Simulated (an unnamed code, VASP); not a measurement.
**AgBr in two plane-wave programs**

Wanted: the spread between two codes on one cell, functional and k mesh. The cell is a member of a volume series, scaled by 1.02 from a relaxed one, so a pressure remains.

Main program and level: unnamed code; plane waves, with VASP 6.6.1 beside it; single point at PBEsol.

### 1. Set-up

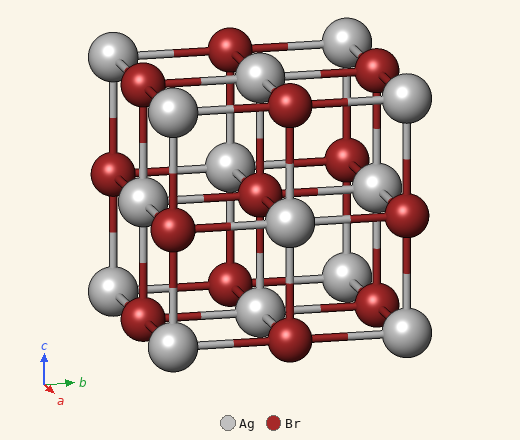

The starting structure, seen slightly off an axis (silver light grey, bromine red). This picture shows the conventional cell, with its axes. Some periodic images of atoms are drawn too.

### 2. The unnamed code: single point, PBEsol

The unnamed code runs on its default PAW (the set named soft_2) files.

A single point gives forces, pressure and levels at one fixed geometry, so differences don't come from the geometry; what else differs is listed under the comparison.

Contents of input.yaml:

```yaml
crystal:
  lattice:
    - [0.0, 2.85180454, 2.85180454]
    - [2.85180454, 0.0, 2.85180454]
    - [2.85180454, 2.85180454, 0.0]
  atoms:
    - { symbol: Ag, position: [0.0, 0.0, 0.0] }
    - { symbol: Br, position: [0.5, 0.5, 0.5] }
hamiltonian:
  xc: pbesol
  pseudopotentials: { kind: paw }
kpoints:
  mp_grid: { grid: [10, 10, 10] }
scf:
  occupations: { method: gaussian, width: 0.05 }
  n_extra_bands: 4
output:
  forces: true
  stress: true
  eigenvalues: true
```

Command:

```sh
> dft run input.yaml --threads 2 --pin off --max-ram 4608MiB --backend cpu --events-out ev --progress --plain --runs-dir out
```

Numbers of over 12 decimals in the logs are rounded to 6 here.

Output:

```text
scf.n_extra_bands = 4 over 13 filled bands (N_el = 26.0): the run solves 17 bands
Engine: dft, aarch64-unknown-linux-gnu
Pseudopotentials: kind: paw
Pseudopotential: Ag, paw, valence charge 19, recommended cutoff 420 eV (normal), Ag.paw
Pseudopotential: Br, paw, valence charge 7, recommended cutoff 420 eV (normal), Br.paw
Functional definition: PBEsol
  exchange = pbesol_x
  correlation = pbesol_c
Crystal: 2 atoms, lattice volume = 46.386 Å³
Basis set: ecut = 420 eV, 893 PW (Γ), exchange–correlation on 54×54×54 points (8 copies of the dense FFT grid, shifted against one another)
Bands: 17, of which v1, the nominal top of the filled ones, is band 13 counted from 1 (12 counted from 0)
Symmetry: 48 space group operations
Space group: Fm-3m (ITA 225), of the structure as read, at distance tolerance 3.6e-5 Å
k-points: 47 of 1000
Non-local potential: Ag, projectors of the file, l = 0: 3, l = 1: 2, l = 2: 2, l = 3: 1
Non-local potential: Br, projectors of the file, l = 0: 2, l = 1: 2, l = 2: 2
PAW form: soft (Blöchl's): semilocal exchange-correlation on the pseudo side does not see the compensation charge
PAW frozen core: Ag, regenerated for the run's functional, and the local potential with it (the file was generated under x = pbe(κ = 0.804, μ = 0.219515), c = pbe(β = 0.066725))
PAW frozen core: Br, regenerated for the run's functional, and the local potential with it (the file was generated under x = pbe(κ = 0.804, μ = 0.219515), c = pbe(β = 0.066725))
PAW one-centre angular grid: Ag, 590 points (default); XC on 64 Gauss nodes
PAW one-centre angular grid: Br, 110 points (default); XC on 64 Gauss nodes
Initial density: superposition of atomic densities (neutral atoms: chi_scale 0, normalization atom), corrected by the library's trained network
Initial wavefunctions: pseudopotential atomic-orbital guess
Functional: x = pbesol(κ = 0.804, μ = 0.123457), c = pbesol(β = 0.046)
SCF iter   1: F=—  HF=-10259.253037 eV  |F-HF|=—  |Δ(HF+E_count)|=         —  Δρ=5.98e-3  dr2=1.66e-2  ethr=1.77e-3  ⟨swp⟩=5.2  Hψ=3859  notcnv=0
preconditioner: auto → none  [insulator: Δε(μ)=0.430 eV  Ē_g=10.537 eV  σ=0.050 eV  W_gap=1.00  n_scr=14 (ndim 8)  ℏωp=23.1 eV  f_vac=0.019  D(μ)=0.00/eV (n_scr^D=0)  ε∞_Penn≈5.8]
SCF iter   2: F=—  HF=-10259.250014 eV  |F-HF|=—  |Δ(HF+E_count)|=   3.02e-3  Δρ=2.38e-3  dr2=1.83e-3  ethr=6.39e-5  ⟨swp⟩=2.8  Hψ=1905  notcnv=0
SCF iter   3: F=—  HF=-10259.249559 eV  |F-HF|=—  |Δ(HF+E_count)|=   4.55e-4  Δρ=8.28e-4  dr2=2.27e-4  ethr=7.02e-6  ⟨swp⟩=2.3  Hψ=1339  notcnv=0
SCF iter   4: F=—  HF=-10259.249524 eV  |F-HF|=—  |Δ(HF+E_count)|=   3.54e-5  Δρ=3.34e-4  dr2=2.68e-5  ethr=8.73e-7  ⟨swp⟩=2.3  Hψ=1088  notcnv=0
SCF iter   5: F=—  HF=-10259.249542 eV  |F-HF|=—  |Δ(HF+E_count)|=   1.85e-5  Δρ=3.78e-5  dr2=3.35e-7  ethr=1.03e-7  ⟨swp⟩=1.8  Hψ=1013  notcnv=0
SCF iter   6: F=-10259.249542 eV  HF=-10259.249542 eV  |F-HF|=1.37e-9  |Δ(HF+E_count)|=   1.41e-7  Δρ=3.28e-6  dr2=4.56e-9  ethr=3.85e-10  ⟨swp⟩=6.0  Hψ=3792  notcnv=0
SCF 1 converged in 6 iterations: F = -10259.249542 eV  dr2 = 4.56e-9
  greatest PAW one-centre occupation: 1.001 electrons in one spin orbital (limit 2), on the Ag atom at site 0 (counted from 0), in its partial waves of l = 0
SCF converged after 6 iterations
Free energy (F): -10259.249542 eV
Harris-Foulkes:  -10259.249542 eV  (|F-HF|=1.37e-9)
Internal energy: -10259.249542 eV  (E = F + TS)
E sigma→0 (E₀):  -10259.249542 eV
Fermi energy:    8.664817 eV
--- Per-component energies (eV) ---
  E_band       = -358.624748
  E_kinetic    = 661.186246
  E_local      = -3296.537842  (includes V_loc(G=0)·N_el)
  E_nonlocal   = 156.723325
  E_hartree    = 1441.755390
  E_xc         = -443.102165
  E_vxc        = -335.489411  (∫ρ·V_xc dr)
  E_paw        = -6040.865239  (= ΣΔE_a)
  E_vpaw       = -428.022640  (= ΣTr[D̂ρ^β])
  E_aug_tail   = 0.000300  (compensation charges beyond the density's cutoff)
  E_ewald      = -2738.824567
  E_core_change = 0.415009  (= ΣΔE_core)
  E_smearing   = -0.000000  (= −TS)
  E_closure    = 0.000000  (closes the sum)
  Σ components = -10259.249542   (vs F -10259.249542, Δ=0.00e0)
--- Forces (eV/Å), atoms counted from 1 ---
  atom   1  Ag    -0.00000000     0.00000000    -0.00000000
  atom   2  Br     0.00000000    -0.00000000    -0.00000000
  max |Σ_I F_I| component: 6.57e-31 eV/Å
--- Stress (GPa, compression-positive) ---
       -0.780726      -0.000000      -0.000000
       -0.000000      -0.780726       0.000000
        0.000000       0.000000      -0.780726
  P = ⅓ Tr σ = -0.7807 GPa (-7.807 kbar)
--- Band table (eV; the first three rows and the last of 47) ---
  k-point 0: bands = [... 9 lower, 5.5050, 6.3898, 6.3898, 6.3898, 8.9096, 18.2264, 18.2264, 18.2264]
  k-point 1: bands = [... 9 lower, 5.5349, 6.0906, 6.7379, 6.7379, 9.5281, 17.1667, 18.0326, 18.0326]
  k-point 2: bands = [... 9 lower, 5.6149, 5.9792, 7.3187, 7.3187, 10.6511, 15.9120, 17.0757, 17.0757]
  k-point 46: bands = [... 9 lower, 5.9584, 5.9916, 6.0395, 6.7525, 11.7817, 15.6494, 15.8757, 16.2995]
```

Elapsed: 2 s, on 2 threads of Arm Neoverse N1, shared host; peak memory 0.3 GiB.

In the SCF lines HF is the Harris–Foulkes energy and dr2 the Hartree energy of the density residual, in eV; the loop may stop once dr2 is under the threshold and the program's other checks hold. Hψ counts applications of the Hamiltonian.

The run ends at a pressure of -0.78 GPa.

### 3. VASP: single point, PBEsol

The same cell, functional, mesh and smearing now go to VASP, with its own data sets and cutoff.

Lines of VASP's logs that name or quote its potential files are left out.

The input asks for a relaxation, which ended at its first step since no free force or stress exceeded the threshold; so it serves as a single point.

Contents of INCAR:

```
SYSTEM = AgBr
PREC = Accurate
ENCUT = 400
EDIFF = 1E-08
NELM = 100
ISMEAR = 0
SIGMA = 0.05
LREAL = .FALSE.
ALGO = Normal
GGA = PS
NBANDS = 15
LASPH = .TRUE.
LORBIT = 11
LWAVE = .FALSE.
LCHARG = .FALSE.
KPAR = 12
IBRION = 2
NSW = 30
ISIF = 4
EDIFFG = -0.002
```

Contents of POSCAR:

```
AgBr
1.0
    0.0000000000      2.8518045418      2.8518045418
    2.8518045418      0.0000000000      2.8518045418
    2.8518045418      2.8518045418      0.0000000000
Ag Br
1 1
Direct
    0.0000000000      0.0000000000      0.0000000000
    0.5000000000      0.5000000000      0.5000000000
```

Contents of KPOINTS:

```
Automatic mesh
0
Gamma
10 10 10
0 0 0
```

Potentials, in the order of the species: Ag and Br (PBE family, release 64).

Command:

```sh
> mpirun -np 12 vasp_std
```

Output:

```text
[banner, memory and clock lines left out]
running   12 mpi-ranks, on    1 nodes
 distrk:  each k-point on    1 cores,   12 groups
 distr:  one band on    1 cores,    1 groups

 POSCAR found type information on POSCAR AgBr
 POSCAR found :  2 types and       2 ions
|                                                                             |
|           W    W    AA    RRRRR   N    N  II  N    N   GGGG   !!!           |
|           W    W   A  A   R    R  NN   N  II  NN   N  G    G  !!!           |
|           W    W  A    A  R    R  N N  N  II  N N  N  G       !!!           |
|           W WW W  AAAAAA  RRRRR   N  N N  II  N  N N  G  GGG   !            |
|           WW  WW  A    A  R   R   N   NN  II  N   NN  G    G                |
|           W    W  A    A  R    R  N    N  II  N    N   GGGG   !!!           |
|                                                                             |
|     For optimal performance we recommend to set                             |
|       NCORE = 2 up to number-of-cores-per-socket                            |
|     NCORE specifies how many cores store one orbital (NPAR=cpu/NCORE).      |
|     This setting can greatly improve the performance of VASP for DFT.       |
|     The default, NCORE=1 might be grossly inefficient on modern             |
|     multi-core architectures or massively parallel machines. Do your        |
|     Unfortunately you need to use the default for GW and RPA                |
|     calculations (for HF NCORE is supported but not extensively tested      |
|     yet).                                                                   |
|                                                                             |

|                                                                             |
|               ----> ADVICE to this user running VASP <----                  |
|                                                                             |
|     You enforced a specific xc type in the INCAR file but a different       |
|     [... a line on the potential file left out ...]
|     I HOPE YOU KNOW WHAT YOU ARE DOING!                                     |
|                                                                             |

 LDA part: xc-table for (Slater+PW92), standard interpolation
 POSCAR, INCAR and KPOINTS ok, starting setup
 FFT: planning ... GRIDC
 FFT: planning ... GRID_SOFT
 FFT: planning ... GRID
 WAVECAR not read
 entering main loop
       N       E                     dE             d eps       ncg     rms          rms(c)
DAV:   1     0.785919355515E+02    0.78592E+02   -0.73947E+03  1514   0.861E+02
DAV:   2    -0.331389307940E+01   -0.81906E+02   -0.77138E+02  1718   0.197E+02
DAV:   3    -0.581352901980E+01   -0.24996E+01   -0.24946E+01  1669   0.363E+01
DAV:   4    -0.582519392486E+01   -0.11665E-01   -0.11664E-01  1809   0.272E+00
DAV:   5    -0.582530129673E+01   -0.10737E-03   -0.10737E-03  1711   0.252E-01    0.668E+00
DAV:   6    -0.569979136626E+01    0.12551E+00   -0.28395E-01  1641   0.754E+00    0.432E+00
DAV:   7    -0.569686458685E+01    0.29268E-02   -0.50406E-02  1571   0.154E+00    0.180E+00
DAV:   8    -0.569611349769E+01    0.75109E-03   -0.31888E-03  1725   0.600E-01    0.269E-01
DAV:   9    -0.569606305858E+01    0.50439E-04   -0.38224E-04  1802   0.244E-01    0.398E-02
DAV:  10    -0.569606880068E+01   -0.57421E-05   -0.20835E-05  1711   0.639E-02    0.183E-02
DAV:  11    -0.569607194200E+01   -0.31413E-05   -0.62830E-06  1704   0.205E-02    0.608E-03
DAV:  12    -0.569607161734E+01    0.32466E-06   -0.58985E-07  1711   0.759E-03    0.225E-03
DAV:  13    -0.569607161478E+01    0.25609E-08   -0.19866E-07  1788   0.305E-03    0.654E-04
DAV:  14    -0.569607160938E+01    0.54017E-08   -0.29324E-09  1048   0.378E-04
   1 F= -.56960716E+01 E0= -.56960716E+01  d E =-.569607E+01
 curvature:   0.00 expect dE= 0.000E+00 dE for cont linesearch  0.000E+00
 trial: gam= 0.00000 g(F)=  0.128E-59 g(S)=  0.196E-33 ort = 0.000E+00 (trialstep = 0.100E+01)
 search vector abs. value=  0.100E-09
 reached required accuracy - stopping structural energy minimisation
```

OUTCAR, selected parts (step 3):

```text
ion  position               nearest neighbor table
   1  0.000  0.000  0.000-   2 2.85   2 2.85   2 2.85   2 2.85   2 2.85   2 2.85
   2  0.500  0.500  0.500-   1 2.85   1 2.85   1 2.85   1 2.85   1 2.85   1 2.85

  LATTYP: Found a face centered cubic cell.
 ALAT       =     5.7036090836

 Subroutine GETGRP returns: Found 48 space group operations
 (whereof 48 operations were pure point group operations)

The static configuration has the point symmetry O_h .

 Found     47 irreducible k-points:

   k-points           NKPTS =     47   k-points in BZ     NKDIM =     47   number of bands    NBANDS=     15

   dimension x,y,z NGX =    28 NGY =   28 NGZ =   28
   dimension x,y,z NGXF=    56 NGYF=   56 NGZF=   56

   ENCUT  =  400.0 eV  29.40 Ry    5.42 a.u.   6.58  6.58  6.58*2*pi/ulx,y,z

   NELECT =      18.0000    total number of electrons

 k-points in reciprocal lattice and weights: Automatic mesh
   0.00000000  0.00000000  0.00000000       0.001
   0.10000000  0.00000000  0.00000000       0.008
   0.20000000  0.00000000  0.00000000       0.008
   0.30000000  0.00000000  0.00000000       0.008
   0.40000000  0.00000000  0.00000000       0.008
   0.50000000  0.00000000  0.00000000       0.004
   0.10000000  0.10000000  0.00000000       0.006
   0.20000000  0.10000000  0.00000000       0.024
   0.30000000  0.10000000  0.00000000       0.024
[...]
-0.30000000  0.40000000  0.20000000       0.024
  -0.30000000  0.50000000  0.20000000       0.012

 average (electrostatic) potential at core
       1 -73.5115       2 -61.8893

 E-fermi :   4.0063

 k-point     1 :       0.0000    0.0000    0.0000
  band No.  band energies     occupation
    ...
      5       0.8307      2.00000
      6       0.8307      2.00000
      7       1.7194      2.00000
      8       1.7194      2.00000
      9       1.7194      2.00000
     10       4.2378      0.00000
     11      13.5441      0.00000
     12      13.5441      0.00000
     13      13.5441      0.00000
     14      14.5835      0.00000
    ...

 k-point     2 :       0.1000    0.0000    0.0000
  band No.  band energies     occupation
    ...
      5       0.8606      2.00000
      6       0.8606      2.00000
      7       1.4187      2.00000
      8       2.0669      2.00000
      9       2.0669      2.00000
     10       4.8567      0.00000
     11      12.4895      0.00000
     12      13.3511      0.00000
     13      13.3511      0.00000
     14      14.7016      0.00000
    ...

 k-point     3 :       0.2000    0.0000    0.0000
  band No.  band energies     occupation
    ...
      5       0.9408      2.00000
      6       0.9408      2.00000
      7       1.3058      2.00000
      8       2.6476      2.00000
      9       2.6476      2.00000
     10       5.9799      0.00000
     11      11.2366      0.00000
     12      12.3954      0.00000
     13      12.3954      0.00000
     14      14.7313      0.00000
    ...

  Total       -0.2888692     -0.2888692     -0.2888692      0.0000000      0.0000000     -0.0000000
  in kB       -9.9775183     -9.9775183     -9.9775183      0.0000000      0.0000000     -0.0000000
  external PRESSURE =      -9.9775183 kB  Pullay stress =       0.0000000 kB

  energy-cutoff  :      400.00
  volume of cell :       46.39
      direct lattice vectors                 reciprocal lattice vectors
     0.000000000  2.851804542  2.851804542    -0.175327584  0.175327584  0.175327584
     2.851804542  0.000000000  2.851804542     0.175327584 -0.175327584  0.175327584
     2.851804542  2.851804542  0.000000000     0.175327584  0.175327584 -0.175327584

 POSITION                                       TOTAL-FORCE (eV/Angst)
 -----------------------------------------------------------------------------------
      0.00000      0.00000      0.00000         0.000000      0.000000      0.000000
      2.85180      2.85180      2.85180        -0.000000     -0.000000     -0.000000
 -----------------------------------------------------------------------------------
    total drift:                                0.000000      0.000000      0.000000

  FREE ENERGIE OF THE ION-ELECTRON SYSTEM (eV)
  ---------------------------------------------------
  free  energy   TOTEN  =        -5.6960716094 eV

  energy  without entropy=       -5.6960716094  energy(sigma->0) =       -5.69607161

 reached required accuracy - stopping structural energy minimisation

 total charge
# of ion       s       p       d       tot
------------------------------------------
    1        0.235   0.163   9.338   9.737
    2        1.609   3.168   0.030   4.808
--------------------------------------------------
tot          1.845   3.331   9.368  14.544

[... 3 further parts left out ...]
```

CONTCAR:

```
AgBr
   1.00000000000000
     0.0000000000000000    2.8518045418000000    2.8518045418000000
     2.8518045418000000    0.0000000000000000    2.8518045418000000
     2.8518045418000000    2.8518045418000000    0.0000000000000000
  Ag              Br
     1     1
Direct
     0.0000000000000000    0.0000000000000000    0.0000000000000000
     0.5000000000000000    0.5000000000000000    0.5000000000000000
```

### 4. Differences

Known differences besides the PAW data sets themselves: the data sets hold 26 valence electrons in the unnamed code (default PAW (the set named soft_2) files) and 18 in VASP; the cutoff is 420 eV in the unnamed code and 400 eV in VASP; the unnamed code makes its cores anew for this functional, VASP keeps those of its PBE data sets. Total energies have different zeros and are not compared.

Compared:

```
              quantity  unnamed  VASP  difference
        pressure (GPa)   -0.78  -1.00       +0.22
gap on the k mesh (eV)   0.500  0.499      +0.001
```

### 5. VASP: single point, PBEsol

With cell and atoms fixed, the geometry can't cause a difference; cores, projectors, grids and the points listed under the comparison can. The cell compared in this pair holds 47.30 Å³, against 46.39 Å³ for the pair before.

The input asks for a relaxation, which ended at its first step since no free force or stress exceeded the threshold; so it serves as a single point.

INCAR is that of step 3.

Contents of POSCAR:

```
AgBr
1.0
    0.0000000000      2.8703232720      2.8703232720
    2.8703232720      0.0000000000      2.8703232720
    2.8703232720      2.8703232720      0.0000000000
Ag Br
1 1
Direct
    0.0000000000      0.0000000000      0.0000000000
    0.5000000000      0.5000000000      0.5000000000
```

KPOINTS is that of step 3.

Command:

```sh
> mpirun -np 12 vasp_std
```

Output:

```text
[banner, memory and clock lines left out]
running   12 mpi-ranks, on    1 nodes
[...]
[... a notice as in an earlier step ...]

 [... a notice as in an earlier step ...]

 LDA part: xc-table for (Slater+PW92), standard interpolation
 POSCAR, INCAR and KPOINTS ok, starting setup
[...]
entering main loop
       N       E                     dE             d eps       ncg     rms          rms(c)
DAV:   1     0.779667899802E+02    0.77967E+02   -0.73059E+03  1530   0.853E+02
DAV:   2    -0.324152105487E+01   -0.81208E+02   -0.75664E+02  1711   0.195E+02
DAV:   3    -0.580555345193E+01   -0.25640E+01   -0.25601E+01  1711   0.364E+01
DAV:   4    -0.581838451503E+01   -0.12831E-01   -0.12831E-01  1802   0.278E+00
[...]
DAV:  12    -0.568906815473E+01    0.32685E-06   -0.66011E-07  1739   0.775E-03    0.216E-03
DAV:  13    -0.568906815351E+01    0.12160E-08   -0.17825E-07  1711   0.289E-03    0.633E-04
DAV:  14    -0.568906814813E+01    0.53888E-08   -0.44513E-09  1139   0.420E-04
   1 F= -.56890681E+01 E0= -.56890681E+01  d E =-.568907E+01
[...]
reached required accuracy - stopping structural energy minimisation
```

From OUTCAR (step 5):

```text
  Total       -0.5549495     -0.5549495     -0.5549495      0.0000000     -0.0000000      0.0000000
  in kB      -18.7992988    -18.7992988    -18.7992988      0.0000000     -0.0000000      0.0000000
  external PRESSURE =     -18.7992988 kB  Pullay stress =       0.0000000 kB

 POSITION                                       TOTAL-FORCE (eV/Angst)
 -----------------------------------------------------------------------------------
      0.00000      0.00000      0.00000         0.000000      0.000000      0.000000
      2.87032      2.87032      2.87032        -0.000000      0.000000     -0.000000
 -----------------------------------------------------------------------------------
    total drift:                                0.000000      0.000000      0.000000

  FREE ENERGIE OF THE ION-ELECTRON SYSTEM (eV)
  ---------------------------------------------------
  free  energy   TOTEN  =        -5.6890681481 eV

  energy  without entropy=       -5.6890681481  energy(sigma->0) =       -5.68906815

[... 2 parts as in an earlier step ...]

[... 2 further parts left out ...]
[key lines of the parts left out:]
E-fermi :   3.7074
```

(Part 1 of 2 ends here.)

[Lines on the potential files, build, host, timing and source positions are cut from VASP's logs without a mark.]

[Logs are printed without paths, hosts, clocks, repeated set-up lines and the standing remarks that a program may print on its own settings, such as how far it seeks lower states.]

[Hosts, paths, dates, database ids (printed as entryN), source tags and the programs' standing remarks are cut or masked in the printed files.]
